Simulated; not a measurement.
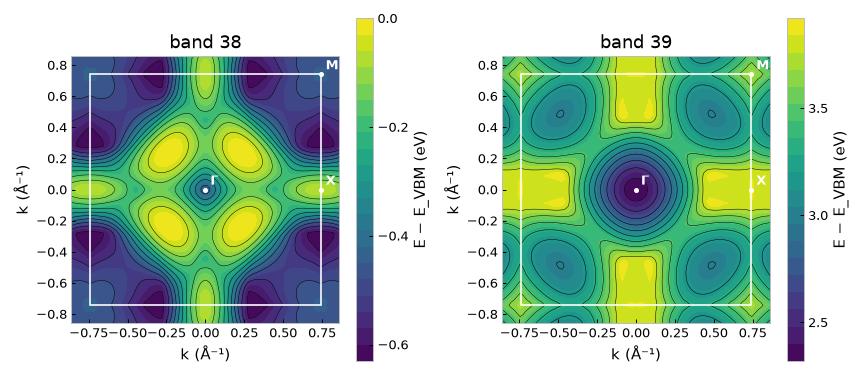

Two bands of one free-standing PbIF layer cut from the bulk crystal (space group of the slab cell P4/nmm) over the plane of the sheet: the highest mostly filled and the lowest mostly empty one.

Method: DFT PBE, scalar-relativistic, plane waves, PAW; levels and slopes on a dense k mesh at the converged density. No spin polarisation. Mesh 50×50×1, interpolated with the band slopes. The geometry was not relaxed.

> Give both levels and their distance at the named points.

| point | lower band (eV) | upper band (eV) | distance (eV) |
| --- | --- | --- | --- |
| Γ | −0.45 | 2.34 | 2.78 |
| M | −0.45 | 3.69 | 4.14 |
| X | −0.07 | 3.85 | 3.92 |

> Where are the band edges of the whole zone?

The valence band has four equivalent maxima on the M–Γ line, principal masses 0.58 and 1.47 mₑ; the conduction band has one minimum at Γ, mass 0.33 mₑ in all directions. The gap is indirect, 2.34 eV at this level of theory (semilocal functionals give gaps that are too small, and can reorder valleys that lie close).

Spin-orbit coupling, left out here, can change the gap, its kind, the place of the band edges and the masses, since the compound holds Pb and I.

The run behind this (6 atoms in its input) took 2.7 min on 2 threads of Arm Neoverse V2, with a peak memory of 2.4 GiB. The command was `dft run input.yaml --threads 2 --pin off --max-ram 5120MiB --backend cpu --events-out ev --progress --plain --runs-dir out`. The host was shared, and the program was a development build.
